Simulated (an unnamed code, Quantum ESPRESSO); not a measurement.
# AgBr (Fm-3m): zone-centre phonons

Aim: the zone-centre modes of AgBr (Fm-3m).

Calculated with Quantum ESPRESSO 7.5; DFT LDA, scalar-relativistic, plane waves, JTH PAW pseudopotentials.

The database entry behind the starting cell differs from later determinations by our own check (about 0.6 % short of the room-temperature cell), so it need not match the best structure at ambient conditions.

## 1. The starting structure

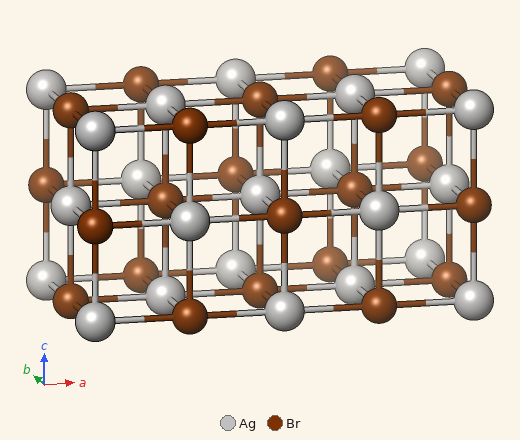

Start, viewed slightly off an axis; silver light grey, bromine brown. 2×1×1 cells are drawn. This picture shows the conventional cell, with its axes. Some periodic images of atoms are drawn too.

## 2. A first look

A cheap run with smearing and empty bands tells whether the crystal has a gap, which decides between fixed occupations and smearing later on.

Contents of probe.in:

```
&CONTROL
  calculation = 'scf'
  prefix      = 'x'
  outdir      = './tmp'
  pseudo_dir  = './pseudo'
  tprnfor     = .true.
  tstress     = .true.
  verbosity   = 'high'
/
&SYSTEM
  ibrav       = 0
  nat         = 2
  ntyp        = 2
  ecutwfc     = 40.0
  ecutrho     = 200.0
  occupations = 'smearing'
  smearing    = 'gaussian'
  degauss     = 0.01
/
&ELECTRONS
  conv_thr         = 1.0d-07
  mixing_beta      = 0.7
  electron_maxstep = 100
/
ATOMIC_SPECIES
 Ag    107.8682  Ag.upf
 Br     79.9040  Br.upf
CELL_PARAMETERS angstrom
    -2.870150000    0.000000000    2.870150000
     0.000000000    2.870150000    2.870150000
    -2.870150000    2.870150000    0.000000000
ATOMIC_POSITIONS crystal
 Ag     0.000000000   0.000000000   0.000000000
 Br     0.500000000   0.500000000   0.500000000
K_POINTS automatic
 6 6 6 0 0 0
```

Launch:

```
$ OMP_NUM_THREADS=1 mpirun -n 4 pw.x -nk 4 -in probe.in > probe.out
```

Output:

```text
[banners, grids, parts of the stress and lines that vanish by symmetry left out]
Program PWSCF v.7.5
     file Ag.upf: wavefunction(s)  0S 5P 0P 4D 0D renormalized
     file Br.upf: wavefunction(s)  4S 0S 4P 0P renormalized
[...]
kinetic-energy cutoff     =      40.0000  Ry
     charge density cutoff     =     200.0000  Ry
     scf convergence threshold =      1.0E-07
[...]
Exchange-correlation= SLA PW NOGX NOGC
                           (   1   4   0   0   0   0   0)
[...]
48 Sym. Ops., with inversion, found
[...]
(     0          1          0      )
                  (     0          0          1      )
[...]
(  0.0000000  1.0000000  0.0000000 )
                  ( -0.0000000 -0.0000000  1.0000000 )
[...]
(     1          0         -1      )
[...]
( -0.0000000 -1.0000000 -0.0000000 )
[...]
(     0          1         -1      )
                  (     0          1          0      )
[...]
( -1.0000000  0.0000000  0.0000000 )
                  (  0.0000000  1.0000000 -0.0000000 )
[...]
number of k points=    16  Gaussian smearing, width (Ry)=  0.0100
[...]
End of self-consistent calculation
[...]
the Fermi energy is     6.6707 ev
!    total energy              =    -543.24215329 Ry
[...]
convergence has been achieved in   7 iterations
[...]
atom    1 type  1   force =    -0.00000000    0.00000000   -0.00000000
     atom    2 type  2   force =     0.00000000    0.00000000    0.00000000
[...]
Total force =     0.000000     Total SCF correction =     0.000000
[...]
total   stress  (Ry/bohr**3)                   (kbar)     P=      -41.62
[...]
XML data file, charge density, pseudopotentials, collected wavefunctions

   JOB DONE.
```

The job ended after 2.1 s (4 MPI ranks of Arm Neoverse V2, shared host; 8 s of CPU time).

This step gave:

| Item | Value |
| --- | --- |
| volume per atom | 23.64 Å³ |
| pressure | -4.162 GPa |
| gap on the k-mesh | 0.3711 eV |

A gap of 0.37 eV opens on this mesh, so the crystal is taken as an insulator; the start stands at -4.2 GPa.

## 3. Relaxing the cell and atoms

The harmonic expansion starts where the forces on the atoms vanish, and stress shifts the frequencies, so cell and atoms are relaxed with tight thresholds.

Contents of relax.in:

```
&CONTROL
  calculation   = 'vc-relax'
  prefix        = 'x'
  outdir        = './tmp'
  pseudo_dir    = './pseudo'
  tprnfor       = .true.
  tstress       = .true.
  forc_conv_thr = 2.0d-05
  etot_conv_thr = 1.0d-07
  nstep         = 40
/
&SYSTEM
  ibrav       = 0
  nat         = 2
  ntyp        = 2
  ecutwfc     = 40.0
  ecutrho     = 200.0
  occupations = 'fixed'
  nbnd        = 11
/
&ELECTRONS
  conv_thr         = 1.0d-11
  mixing_beta      = 0.7
  electron_maxstep = 100
/
&IONS
/
&CELL
  press_conv_thr = 0.1
/
ATOMIC_SPECIES
 Ag    107.8682  Ag.upf
 Br     79.9040  Br.upf
CELL_PARAMETERS angstrom
    -2.870150000    0.000000000    2.870150000
     0.000000000    2.870150000    2.870150000
    -2.870150000    2.870150000    0.000000000
ATOMIC_POSITIONS crystal
 Ag     0.000000000   0.000000000   0.000000000
 Br     0.500000000   0.500000000   0.500000000
K_POINTS automatic
 10 10 10 0 0 0
```

Launch:

```
$ OMP_NUM_THREADS=1 mpirun -n 4 pw.x -nk 4 -in relax.in > relax.out
```

Output:

```text
[banners, grids, parts of the stress and lines that vanish by symmetry left out]
[banner, memory and clock lines left out]
Program PWSCF v.7.5

[...]
kinetic-energy cutoff     =      40.0000  Ry
     charge density cutoff     =     200.0000  Ry
     scf convergence threshold =      1.0E-11
[...]
energy convergence thresh.=      1.0E-07
     force convergence thresh. =      2.0E-05
     press convergence thresh. =      1.0E-01
     Exchange-correlation= SLA PW NOGX NOGC
                           (   1   4   0   0   0   0   0)
[...]
48 Sym. Ops., with inversion, found
[...]
number of k points=    47
[...]
End of self-consistent calculation
[...]
highest occupied, lowest unoccupied level (ev):     6.4365    6.8083
!    total energy              =    -543.24228532 Ry
[...]
convergence has been achieved in  11 iterations
[...]
atom    1 type  1   force =     0.00000000   -0.00000000    0.00000000
     atom    2 type  2   force =     0.00000000    0.00000000   -0.00000000
     Total force =     0.000000     Total SCF correction =     0.000000
[...]
total   stress  (Ry/bohr**3)                   (kbar)     P=      -42.06
[...]
number of bfgs steps    =   0
[...]
CELL_PARAMETERS (angstrom)
[...]
ATOMIC_POSITIONS (crystal)
Ag               0.0000000000        0.0000000000       -0.0000000000
Br               0.5000000000        0.5000000000        0.5000000000
[...]
New effective cutoffs (rho, wfc):  202.85   40.57
[...]
End of self-consistent calculation
[...]
highest occupied, lowest unoccupied level (ev):     6.7736    7.1428
!    total energy              =    -543.24402314 Ry
[...]
convergence has been achieved in  12 iterations
[...]
atom    1 type  1   force =    -0.00000000   -0.00000000   -0.00000000
     atom    2 type  2   force =     0.00000000    0.00000000    0.00000000
     Total force =     0.000000     Total SCF correction =     0.000000
[...]
total   stress  (Ry/bohr**3)                   (kbar)     P=      -32.96
[...]
number of bfgs steps    =   1
[...]
CELL_PARAMETERS (angstrom)
[...]
ATOMIC_POSITIONS (crystal)
Ag              -0.0000000000       -0.0000000000        0.0000000000
Br               0.5000000000        0.5000000000        0.5000000000
[...]
New effective cutoffs (rho, wfc):  207.30   41.46
[...]
End of self-consistent calculation
[...]
highest occupied, lowest unoccupied level (ev):     7.2992    7.6690
!    total energy              =    -543.24573718 Ry
[...]
convergence has been achieved in  15 iterations
[...]
atom    1 type  1   force =    -0.00000000    0.00000000   -0.00000000
     atom    2 type  2   force =     0.00000000   -0.00000000    0.00000000
     Total force =     0.000000     Total SCF correction =     0.000000
[...]
total   stress  (Ry/bohr**3)                   (kbar)     P=      -16.83
[...]
number of bfgs steps    =   2
[...]
CELL_PARAMETERS (angstrom)
[...]
ATOMIC_POSITIONS (crystal)
[...]
New effective cutoffs (rho, wfc):  211.90   42.38
[...]
End of self-consistent calculation
[...]
highest occupied, lowest unoccupied level (ev):     7.8494    8.2256
!    total energy              =    -543.24622990 Ry
[...]
convergence has been achieved in  15 iterations
[...]
atom    1 type  1   force =     0.00000000    0.00000000    0.00000000
     atom    2 type  2   force =    -0.00000000   -0.00000000   -0.00000000
     Total force =     0.000000     Total SCF correction =     0.000000
[...]
total   stress  (Ry/bohr**3)                   (kbar)     P=        2.71
[...]
number of bfgs steps    =   3
[...]
CELL_PARAMETERS (angstrom)
[...]
ATOMIC_POSITIONS (crystal)
[...]
New effective cutoffs (rho, wfc):  211.27   42.25
[...]
End of self-consistent calculation
[...]
highest occupied, lowest unoccupied level (ev):     7.7731    8.1480
!    total energy              =    -543.24624120 Ry
[...]
convergence has been achieved in  12 iterations
[...]
atom    1 type  1   force =     0.00000000    0.00000000   -0.00000000
     atom    2 type  2   force =    -0.00000000   -0.00000000    0.00000000
     Total force =     0.000000     Total SCF correction =     0.000000
[...]
total   stress  (Ry/bohr**3)                   (kbar)     P=       -0.17
[...]
number of bfgs steps    =   4
[...]
CELL_PARAMETERS (angstrom)
[...]
ATOMIC_POSITIONS (crystal)
[...]
New effective cutoffs (rho, wfc):  211.30   42.26
[...]
End of self-consistent calculation
[...]
highest occupied, lowest unoccupied level (ev):     7.7776    8.1526
!    total energy              =    -543.24624124 Ry
[...]
convergence has been achieved in  12 iterations
[...]
atom    1 type  1   force =    -0.00000000    0.00000000   -0.00000000
     atom    2 type  2   force =     0.00000000   -0.00000000    0.00000000
     Total force =     0.000000     Total SCF correction =     0.000000
[...]
total   stress  (Ry/bohr**3)                   (kbar)     P=        0.00
[...]
bfgs converged in   6 scf cycles and   5 bfgs steps
[...]
End of BFGS Geometry Optimization
     Final enthalpy           =    -543.2462412449 Ry
     File ./tmp/x.bfgs deleted, as requested
[...]
CELL_PARAMETERS (angstrom)
[...]
ATOMIC_POSITIONS (crystal)
Ag               0.0000000000       -0.0000000000        0.0000000000
Br               0.5000000000        0.5000000000        0.5000000000
[...]
Final scf calculation at the relaxed structure.
[...]
kinetic-energy cutoff     =      40.0000  Ry
     charge density cutoff     =     200.0000  Ry
     scf convergence threshold =      1.0E-13
[...]
press convergence thresh. =      1.0E-01
     Exchange-correlation= SLA PW NOGX NOGC
                           (   1   4   0   0   0   0   0)
[...]
48 Sym. Ops., with inversion, found
[...]
number of k points=    47
[...]
c_bands:  1 eigenvalues not converged
[...]
End of self-consistent calculation
[...]
highest occupied, lowest unoccupied level (ev):     7.7777    8.1527
!    total energy              =    -543.24618535 Ry
[...]
convergence has been achieved in  13 iterations
[...]
atom    1 type  1   force =     0.00000000    0.00000000    0.00000000
     atom    2 type  2   force =    -0.00000000   -0.00000000    0.00000000
     Total force =     0.000000     Total SCF correction =     0.000000
[...]
total   stress  (Ry/bohr**3)                   (kbar)     P=        0.33
[...]
XML data file, charge density, pseudopotentials, collected wavefunctions
```

It took 23 s on 4 MPI ranks.

Step by step:

| step | energy less that of the first step (eV) | largest force (eV/Å) | pressure (GPa) | volume (Å³) |
| --- | --- | --- | --- | --- |
| 1 | 0.0000 | 0.0000 | -4.21 | 47.29 |
| 2 | -0.0236 | 0.0000 | -3.30 | 46.28 |
| 3 | -0.0470 | 0.0000 | -1.68 | 44.80 |
| 4 | -0.0537 | 0.0000 | 0.27 | 43.35 |
| 5 | -0.0538 | 0.0000 | -0.02 | 43.54 |
| 6 | -0.0538 | 0.0000 | 0.00 | 43.53 |
| 7 | -0.0531 | 0.0000 | 0.03 | 43.53 |

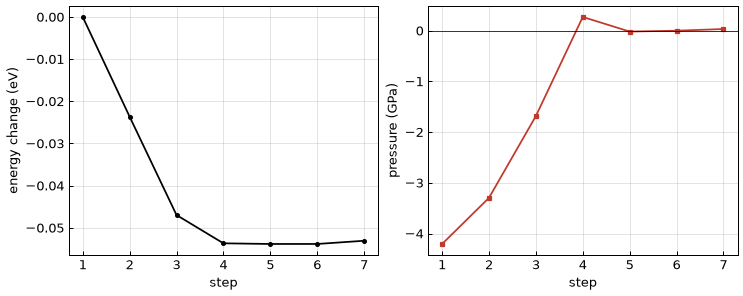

Energy and pressure along the relaxation.

```
conventional cell, symmetrised  before  after  change
                         a (Å)   5.740  5.584  -2.7 %
                         b (Å)   5.740  5.584  -2.7 %
                         c (Å)   5.740  5.584  -2.7 %
              volume (Å³/atom)   23.64  21.77  -7.9 %
```

The relaxed structure:

```
CELL_PARAMETERS angstrom
-2.79204 0.00000 2.79204
0.00000 2.79204 2.79204
-2.79204 2.79204 0.00000
ATOMIC_POSITIONS crystal
Ag 0.00000 0.00000 0.00000
Br 0.50000 0.50000 0.50000
```

The last row of the table of steps is pw.x's closing run on a basis chosen anew for the final cell, so its energy can jump.

This step gave:

| Property | Result |
| --- | --- |
| volume per atom | 21.77 Å³ |
| pressure | 0.033 GPa |
| gap on the k-mesh | 0.3750 eV |

The volume changes by -7.9 % from the cell with which this run began.

## 4. Ground state

The response is built on this ground state, so it is converged far tighter than an energy would need. With a gap, occupations are fixed, which also allows the response to an electric field.

Contents of scf.in:

```
&CONTROL
  calculation = 'scf'
  prefix      = 'x'
  outdir      = './tmp'
  pseudo_dir  = './pseudo'
  tprnfor     = .true.
  tstress     = .true.
/
&SYSTEM
  ibrav       = 0
  nat         = 2
  ntyp        = 2
  ecutwfc     = 40.0
  ecutrho     = 200.0
  occupations = 'fixed'
  nbnd        = 11
/
&ELECTRONS
  conv_thr         = 1.0d-12
  mixing_beta      = 0.7
  electron_maxstep = 100
/
ATOMIC_SPECIES
 Ag    107.8682  Ag.upf
 Br     79.9040  Br.upf
CELL_PARAMETERS angstrom
    -2.792039758    0.000000000    2.792039758
     0.000000000    2.792039758    2.792039758
    -2.792039758    2.792039758    0.000000000
ATOMIC_POSITIONS crystal
 Ag     0.000000000   0.000000000   0.000000000
 Br     0.500000000   0.500000000   0.500000000
K_POINTS automatic
 12 12 12 0 0 0
```

Launch:

```
$ OMP_NUM_THREADS=1 mpirun -n 4 pw.x -nk 4 -in scf.in > scf.out
```

Output:

```text
[banners, grids, parts of the stress and lines that vanish by symmetry left out]
[banner, memory and clock lines left out]
Program PWSCF v.7.5

[...]
kinetic-energy cutoff     =      40.0000  Ry
     charge density cutoff     =     200.0000  Ry
     scf convergence threshold =      1.0E-12
[...]
Exchange-correlation= SLA PW NOGX NOGC
                           (   1   4   0   0   0   0   0)
[...]
48 Sym. Ops., with inversion, found
[...]
number of k points=    72
[...]
End of self-consistent calculation
[...]
highest occupied, lowest unoccupied level (ev):     7.7776    8.1527
!    total energy              =    -543.24618731 Ry
[...]
convergence has been achieved in  10 iterations
[...]
atom    1 type  1   force =    -0.00000000   -0.00000000   -0.00000000
     atom    2 type  2   force =    -0.00000000   -0.00000000   -0.00000000
     Total force =     0.000000     Total SCF correction =     0.000000
[...]
total   stress  (Ry/bohr**3)                   (kbar)     P=        0.32
[...]
XML data file, charge density, pseudopotentials, collected wavefunctions
```

Run time: 4.6 s. Hardware: 4 MPI ranks.

Numbers from this step:

```
pressure          : 0.032 GPa
gap on the k-mesh : 0.3751 eV
```

The cell stands at 0.032 GPa, close enough for phonons.

(Part 1 of 3 ends here.)

[Host names and launcher messages were left out of these logs when they were recorded.]

[Logs are printed without paths, hosts, clocks, repeated set-up lines and the standing remarks that a program may print on its own settings, such as how far it seeks lower states.]

[Hosts, paths, dates, database ids (printed as entryN), source tags and the programs' standing remarks are cut or masked in the printed files.]
